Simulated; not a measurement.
# Bands of CdS along high-symmetry lines

Greenockite (CdS) in the hexagonal space group P6₃mc, with a = 4.082 Å and c = 6.896 Å. The plot shows bands computed with r²SCAN (a plane-wave cutoff of 500 eV and 6 × 6 × 4 k-points). Dots are the computed points. Zero is the top of the valence band.

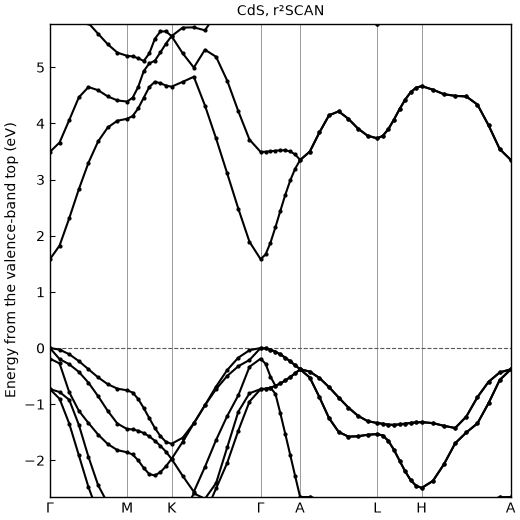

Both band edges lie at Γ on this path. The gap is 1.58 eV and direct on this path, to within 0.01 eV. Spin–orbit coupling isn't included.

```
point  highest filled (eV)  lowest empty (eV)  difference (eV)
    Γ                 0.00               1.58             1.58
    M                −0.75               4.08             4.83
    K                −1.71               4.66             6.36
    A                −0.38               3.35             3.73
    L                −1.34               3.73             5.07
    H                −1.32               4.66             5.98
```

The run (SCF, dense-mesh levels and bands, from a saved state, r2SCAN, CdS, 4 atoms, k-mesh 6×6×4, cutoff 500 eV, dense mesh 12×12×6) took 20 s on 4 threads of Arm Neoverse V1, shared host. The earlier runs whose files it reads are not counted.
